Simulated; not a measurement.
# The series with 19 electrons, Pu⁷⁵⁺ to Og⁹⁹⁺

Aim: how levels and radii change as the nucleus grows at a fixed number of electrons, all in [Ar] 3d1.

Program: a radial shooting solver on a logarithmic mesh, Libxc functionals. Level of theory: scalar-relativistic Kohn-Sham, r2SCAN, spin-unpolarised, spherical densities, finite nucleus. These are calculated values, not measurements, unless marked.

## 1. What is computed

| Quantity | Value |
| --- | --- |
| electrons | 19 |
| ions | Pu⁷⁵⁺, Cm⁷⁷⁺, Cf⁷⁹⁺, Fm⁸¹⁺, No⁸³⁺, Rf⁸⁵⁺, Sg⁸⁷⁺, Hs⁸⁹⁺, Ds⁹¹⁺, Cn⁹³⁺, Fl⁹⁵⁺, Lv⁹⁷⁺, Og⁹⁹⁺ |
| configuration | [Ar] 3d1 |

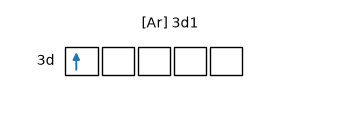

Outer shells as boxes.

In the logs a row gives level, spin channel, occupation and eigenvalue; Etot, Ekin, Encl (electron-nucleus), Eh (Hartree) and Exc are energies, all in hartree; err is the last residual, it the number of iterations.

## 2. Pu⁷⁵⁺

Input:

```text
Z 94
configuration [Ar] 3d1
relativity scalar-relativistic
functional r2scan,r2scan
spin unpolarised
nucleus finite rms 5.8948 fm
c 137.035999084
```

Command:

```console
> python run_ks.py task.json out
```

The same process makes all the runs of this session.

The program printed:

```text
1s      1   2.0000       -4732.15881587
2s      1   2.0000       -1079.74774569
2p      1   6.0000        -931.77758318
3s      1   2.0000        -420.69178389
3p      1   6.0000        -378.25360269
3d      1   1.0000        -348.34012827
Etot -22735.36008610123
Ekin 28036.471411939794
Encl -52678.879911089556
Eh 2158.315570225242
Exc -251.26715717670896
err 5.061455931597044e-06
it 10
```

The top filled level is 3d, -9478.8 eV.

From the orbitals of this run (lengths in bohr):

| level | occupation | energy (eV) | <r> | outermost maximum (interpolated) | 90 % within | nodes |
| --- | --- | --- | --- | --- | --- | --- |
| 1s | 2 | -128769 | 0.01322 | 0.00781 | 0.0245 | 0 |
| 2s | 2 | -29381 | 0.05509 | 0.0466 | 0.0860 | 1 |
| 2p | 6 | -25355 | 0.05150 | 0.0400 | 0.0841 | 0 |
| 3s | 2 | -11447.6 | 0.1360 | 0.128 | 0.199 | 2 |
| 3p | 6 | -10292.8 | 0.1382 | 0.130 | 0.205 | 1 |
| 3d | 1 | -9478.8 | 0.1237 | 0.105 | 0.188 | 0 |

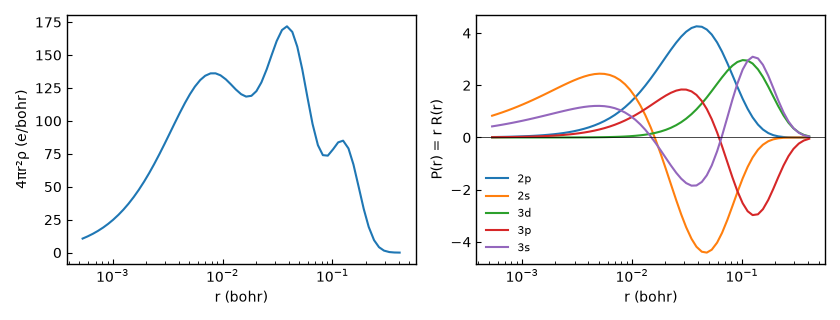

Radial density (left) and radial functions of outer levels (right).

## 3. Cm⁷⁷⁺

Input:

```text
Z 96
configuration [Ar] 3d1
relativity scalar-relativistic
functional r2scan,r2scan
spin unpolarised
nucleus finite rms 5.8153 fm
c 137.035999084
```

The program printed:

```text
1s      1   2.0000       -4982.67240354
2s      1   2.0000       -1142.78519802
2p      1   6.0000        -979.46622725
3s      1   2.0000        -445.17259554
3p      1   6.0000        -398.47763989
3d      1   1.0000        -366.59020834
Etot -23896.60337759119
Ekin 29839.22938784582
Encl -55697.52647716558
Eh 2220.739296871079
Exc -259.0455851425111
err 4.904548637019046e-06
it 10
```

It took 0.09 s on 1 thread of Arm Neoverse N1, shared host; peak memory 0.23 GiB.

Highest occupied level: 3d at -9975.4 eV.

## 4. Cf⁷⁹⁺

Input:

```text
Z 98
configuration [Ar] 3d1
relativity scalar-relativistic
functional r2scan,r2scan
spin unpolarised
nucleus finite rms 5.8435 fm
c 137.035999084
```

The program printed:

```text
1s      1   2.0000       -5243.18586195
2s      1   2.0000       -1208.73344813
2p      1   6.0000       -1028.54303479
3s      1   2.0000        -470.68081524
3p      1   6.0000        -419.31070631
3d      1   1.0000        -385.32556027
Etot -25099.27133717034
Ekin 31754.110405755644
Encl -58870.666982535186
Eh 2284.319547000722
Exc -267.0343073915209
err 9.79202552084087e-06
it 9
```

It took 0.08 s on 1 thread of Arm Neoverse N1, shared host; peak memory 0.23 GiB.

The top filled level is 3d, -10485.2 eV.

## 5. Fm⁸¹⁺

Input:

```text
Z 100
configuration [Ar] 3d1
relativity scalar-relativistic
functional r2scan,r2scan
spin unpolarised
nucleus finite rms 5.8852 fm
c 137.035999084
```

The program printed:

```text
1s      1   2.0000       -5514.43047565
2s      1   2.0000       -1277.80797264
2p      1   6.0000       -1079.02678406
3s      1   2.0000        -497.27847057
3p      1   6.0000        -440.76149519
3d      1   1.0000        -404.54810192
Etot -26345.637382614063
Ekin 33794.75565376941
Encl -62214.2900138059
Eh 2349.15377814185
Exc -275.2568007194268
err 9.496577178493117e-06
it 9
```

It took 0.09 s on 1 thread of Arm Neoverse N1, shared host; peak memory 0.23 GiB.

Highest occupied level: 3d at -11008.3 eV.

## 6. No⁸³⁺

Input:

```text
Z 102
configuration [Ar] 3d1
relativity scalar-relativistic
functional r2scan,r2scan
spin unpolarised
nucleus finite rms 5.8989 fm
c 137.035999084
```

The program printed:

```text
1s      1   2.0000       -5797.16876749
2s      1   2.0000       -1350.24254770
2p      1   6.0000       -1130.93704197
3s      1   2.0000        -525.03265505
3p      1   6.0000        -462.83906780
3d      1   1.0000        -424.25983073
Etot -27638.09514059266
Ekin 35976.25010032032
Encl -65745.9509894757
Eh 2415.343991498341
Exc -283.73824293561336
err 9.21224160682649e-06
it 9
```

Wall time 0.08 s (1 thread of Arm Neoverse N1, shared host); peak memory 0.23 GiB.

Highest occupied level: 3d at -11544.7 eV.

## 7. Rf⁸⁵⁺

Input:

```text
Z 104
configuration [Ar] 3d1
relativity scalar-relativistic
functional r2scan,r2scan
spin unpolarised
nucleus finite rms 5.9532 fm
c 137.035999084
```

The program printed:

```text
1s      1   2.0000       -6091.78140643
2s      1   2.0000       -1426.20894005
2p      1   6.0000       -1184.29624931
3s      1   2.0000        -553.99392255
3p      1   6.0000        -485.55344242
3d      1   1.0000        -444.46327910
Etot -28978.103716233807
Ekin 38307.71725103556
Encl -69476.27897128361
Eh 2482.951649699726
Exc -292.4936456854864
err 8.944616651542252e-06
it 9
```

It took 0.09 s on 1 thread of Arm Neoverse N1, shared host; peak memory 0.23 GiB.

Highest occupied level: 3d at -12094.5 eV.

## 8. Sg⁸⁷⁺

Input:

```text
Z 106
configuration [Ar] 3d1
relativity scalar-relativistic
functional r2scan,r2scan
spin unpolarised
nucleus finite rms 5.9666 fm
c 137.035999084
```

The program printed:

```text
1s      1   2.0000       -6399.40858329
2s      1   2.0000       -1506.03815910
2p      1   6.0000       -1239.12410904
3s      1   2.0000        -584.25552858
3p      1   6.0000        -508.91406389
3d      1   1.0000        -465.16028554
Etot -30369.101873825257
Ekin 40812.54266680229
Encl -73432.20680246719
Eh 2552.123332495959
Exc -301.5610706563168
err 8.68693317257477e-06
it 9
```

It took 0.09 s on 1 thread of Arm Neoverse N1, shared host; peak memory 0.23 GiB.

Highest occupied level: 3d at -12657.7 eV.

## 9. Hs⁸⁹⁺

Changes since step 8:

```diff
@@ -1,2 +1,2 @@
-Z 106
+Z 108
 configuration [Ar] 3d1
```

The program printed:

```text
1s      1   2.0000       -6720.80825274
2s      1   2.0000       -1590.00266093
2p      1   6.0000       -1295.44332097
3s      1   2.0000        -615.89498210
3p      1   6.0000        -532.93138119
3d      1   1.0000        -486.35324154
Etot -31813.60304955465
Ekin 43508.53190382081
Encl -77634.13169699308
Eh 2622.965667129034
Exc -310.9689235114184
err 8.438984629275999e-06
it 9
```

It took 0.09 s on 1 thread of Arm Neoverse N1, shared host; peak memory 0.23 GiB.

3d is the highest filled level (-13234.3 eV).

## 10. Ds⁹¹⁺

Input:

```text
Z 110
configuration [Ar] 3d1
relativity scalar-relativistic
functional r2scan,r2scan
spin unpolarised
nucleus finite rms 6.0522 fm
c 137.035999084
```

The program printed:

```text
1s      1   2.0000       -7056.05535056
2s      1   2.0000       -1678.24329437
2p      1   6.0000       -1353.28104956
3s      1   2.0000        -648.95415070
3p      1   6.0000        -557.61727049
3d      1   1.0000        -508.04538143
Etot -33312.38920914203
Ekin 46400.55829719413
Encl -82087.73296418876
Eh 2695.511539875638
Exc -320.72608202303815
err 8.202351635000554e-06
it 9
```

Run time: 0.09 s. Hardware: 1 thread of Arm Neoverse N1, shared host; peak memory 0.23 GiB.

Highest occupied level: 3d at -13824.6 eV.

## 11. Cn⁹³⁺

Input:

```text
Z 112
configuration [Ar] 3d1
relativity scalar-relativistic
functional r2scan,r2scan
spin unpolarised
nucleus finite rms 6.0716 fm
c 137.035999084
```

The program printed:

```text
1s      1   2.0000       -7407.40211782
2s      1   2.0000       -1771.37112085
2p      1   6.0000       -1412.65509306
3s      1   2.0000        -683.60107319
3p      1   6.0000        -582.98122166
3d      1   1.0000        -530.23783908
Etot -34871.937662055
Ekin 49537.65108228932
Encl -86848.71720867329
Eh 2770.037629899977
Exc -330.90916557101065
err 7.974498558103183e-06
it 9
```

Wall time 0.09 s (1 thread of Arm Neoverse N1, shared host); peak memory 0.23 GiB.

3d is the highest filled level (-14428.5 eV).

## 12. Fl⁹⁵⁺

Input:

```text
Z 114
configuration [Ar] 3d1
relativity scalar-relativistic
functional r2scan,r2scan
spin unpolarised
nucleus finite rms 6.1036 fm
c 137.035999084
```

The program printed:

```text
1s      1   2.0000       -7775.31313249
2s      1   2.0000       -1869.64273523
2p      1   6.0000       -1473.59329425
3s      1   2.0000        -719.90791968
3p      1   6.0000        -609.03570864
3d      1   1.0000        -552.93377761
Etot -36494.15239296507
Ekin 52935.121786850876
Encl -91934.35675954542
Eh 2846.625502811189
Exc -341.54292308171705
err 7.75236918479278e-06
it 9
```

It took 0.09 s on 1 thread of Arm Neoverse N1, shared host; peak memory 0.23 GiB.

Highest occupied level: 3d at -15046.1 eV.

## 13. Lv⁹⁷⁺

Input:

```text
Z 116
configuration [Ar] 3d1
relativity scalar-relativistic
functional r2scan,r2scan
spin unpolarised
nucleus finite rms 6.1226 fm
c 137.035999084
```

The program printed:

```text
1s      1   2.0000       -8161.37710309
2s      1   2.0000       -1973.57479470
2p      1   6.0000       -1536.11949597
3s      1   2.0000        -758.01608714
3p      1   6.0000        -635.79231731
3d      1   1.0000        -576.13540383
Etot -38183.92965788741
Ekin 56633.01134424422
Encl -97389.7368481929
Eh 2925.485393366779
Exc -352.689547305514
err 7.535787807060073e-06
it 9
```

It took 0.09 s on 1 thread of Arm Neoverse N1, shared host; peak memory 0.23 GiB.

Highest occupied level: 3d at -15677.4 eV.

## 14. Og⁹⁹⁺

Input:

```text
Z 118
configuration [Ar] 3d1
relativity scalar-relativistic
functional r2scan,r2scan
spin unpolarised
nucleus finite rms 6.1352 fm
c 137.035999084
```

The program printed:

```text
1s      1   2.0000       -8567.00278941
2s      1   2.0000       -2083.66868926
2p      1   6.0000       -1600.25999480
3s      1   2.0000        -798.06177847
3p      1   6.0000        -663.26354241
3d      1   1.0000        -599.84532955
Etot -39945.77024022517
Ekin 60670.02085327465
Encl -103258.19358511784
Eh 3006.8117809932164
Exc -364.4092893751848
err 7.325405968511356e-06
it 9
```

It took 0.09 s on 1 thread of Arm Neoverse N1, shared host; peak memory 0.23 GiB.

3d is the highest filled level (-16322.6 eV).

## 15. Results

| ion | E (hartree) | ε(2s) (eV) | ε(2p) (eV) | ε(3s) (eV) | ε(3p) (eV) | ε(3d) (eV) | <r>(3d) (bohr) |
| --- | --- | --- | --- | --- | --- | --- | --- |
| Pu⁷⁵⁺ | -22735.3601 | -29381 | -25355 | -11447.6 | -10292.8 | -9478.8 | 0.1237 |
| Cm⁷⁷⁺ | -23896.6034 | -31097 | -26653 | -12113.8 | -10843.1 | -9975.4 | 0.1206 |
| Cf⁷⁹⁺ | -25099.2713 | -32891 | -27988 | -12807.9 | -11410.0 | -10485.2 | 0.1176 |
| Fm⁸¹⁺ | -26345.6374 | -34771 | -29362 | -13531.6 | -11993.7 | -11008.3 | 0.1148 |
| No⁸³⁺ | -27638.0951 | -36742 | -30774 | -14286.9 | -12594.5 | -11544.7 | 0.1121 |
| Rf⁸⁵⁺ | -28978.1037 | -38809 | -32226 | -15074.9 | -13212.6 | -12094.5 | 0.1096 |
| Sg⁸⁷⁺ | -30369.1019 | -40981 | -33718 | -15898.4 | -13848.3 | -12657.7 | 0.1071 |
| Hs⁸⁹⁺ | -31813.6030 | -43266 | -35251 | -16759.4 | -14501.8 | -13234.3 | 0.1047 |
| Ds⁹¹⁺ | -33312.3892 | -45667 | -36825 | -17658.9 | -15173.5 | -13824.6 | 0.1025 |
| Cn⁹³⁺ | -34871.9377 | -48201 | -38440 | -18601.7 | -15863.7 | -14428.5 | 0.1003 |
| Fl⁹⁵⁺ | -36494.1524 | -50876 | -40099 | -19589.7 | -16572.7 | -15046.1 | 0.09815 |
| Lv⁹⁷⁺ | -38183.9297 | -53704 | -41800 | -20627 | -17300.8 | -15677.4 | 0.09612 |
| Og⁹⁹⁺ | -39945.7702 | -56700 | -43545 | -21716 | -18048.3 | -16322.6 | 0.09417 |

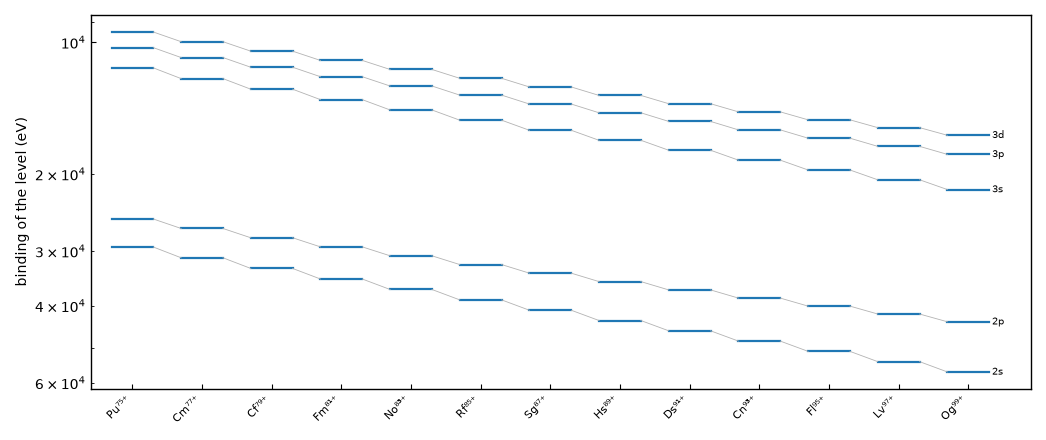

The outer levels along the series, on a logarithmic scale; empty levels red.

In words: Between Pu⁷⁵⁺ and Og⁹⁹⁺, 3d binds 1.72 times more strongly and its mean radius falls by a factor 1.31. The order of these tabulated levels, which need not hold every outer shell, does not change along the series. The configuration is held, so it need not be the ground state of every ion.
